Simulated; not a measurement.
Single-point calculation, with input and output: C$_{2}$H$_{4}$B$_{2}$

System: C$_{2}$H$_{4}$B$_{2}$.
Method: RKS PBE-D4/def2-TZVPP.

The geometry comes from this level: PBE0-D4/def2-TZVP.

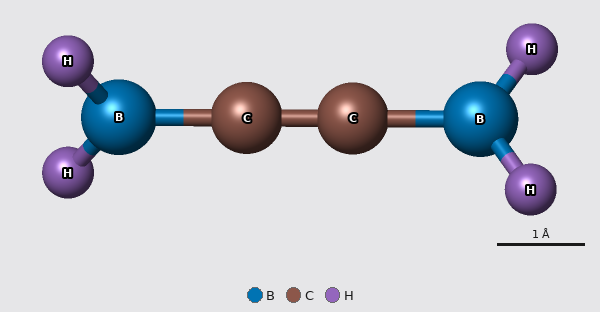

**Figure 1.** The structure (ball-and-stick view, seen at a tilt). Bond lengths as drawn: B–C 1.48 Å, B–H 1.19 Å and C–C 1.23 Å.

Input file:
```yaml
crystal:
  periodic: [false, false, false]
  atoms:
    - {symbol: B, position_ang: [-0.776395, 1.887322, -0.473657]}
    - {symbol: C, position_ang: [-0.227760, 0.553822, -0.139259]}
    - {symbol: C, position_ang: [0.227938, -0.553889, 0.138699]}
    - {symbol: B, position_ang: [0.776420, -1.887298, 0.473709]}
    - {symbol: H, position_ang: [-0.632374, 2.324964, -1.574577]}
    - {symbol: H, position_ang: [-1.357520, 2.512140, 0.360715]}
    - {symbol: H, position_ang: [1.887746, -1.978035, 0.899158]}
    - {symbol: H, position_ang: [0.101944, -2.859025, 0.315211]}
basis:
  gaussian: {orbitals: def2-TZVPP}
hamiltonian: {xc: pbe, dispersion: d4}
```

Launched with:
```bash
dft run in.yaml --threads 2 --pin off --events-out ev --progress --plain --max-ram 4352MiB
```

Log:
```
Functional definition: PBE
  name "PBE"
  cite "Perdew, Burke & Ernzerhof, Phys. Rev. Lett. 77, 3865 (1996) doi:10.1103/PhysRevLett.77.3865"
  parent pbe
  parameter kappa = 0.804
  parameter beta = 0.06672455060314922
  exchange = pbe_x(kappa = kappa, mu = beta*pi^2/3)
  correlation = pbe_c(beta = beta)
934 factors; their error is unknown
mean field evaluation 1: about -3478.3329 eV, gradient 4.9e1 eV
mean field evaluation 2: about -3462.9002 eV, gradient 8.3e1 eV
mean field evaluation 4: about -3485.1607 eV, gradient 3.5e0 eV
mean field evaluation 8: about -3485.1997 eV, gradient 1.6e-2 eV
mean field evaluation 16: about -3485.1803 eV, gradient 2.4e-5 eV
mean field -3485.18032109 eV, -128.0780144598 hartree, gradient 2.4e-5 eV, S^2 0.000000; 0 other end points of the search recorded, 0 dependent functions left out
reference -3485.18036705 eV, -128.0780161488 hartree; 13, 13 occupied and 167, 167 virtual orbitals, 934 factors
Total energy: -3485.29242611 eV, -128.0821342434 hartree
```

Key numbers:

| quantity | value |
| --- | --- |
| outcome | converged |
| total energy | −3485.2924 eV |
| mean-field energy | −3485.1804 eV |
| dispersion energy | −0.1121 eV |
| SCF solution under orbital rotations | stable |
| hardware | 2 threads of Arm Neoverse V2, 23 GiB of memory available, shared host |
| wall time | 1.4 s (CPU time 2.5 s) |
| peak memory | 0.16 GiB |
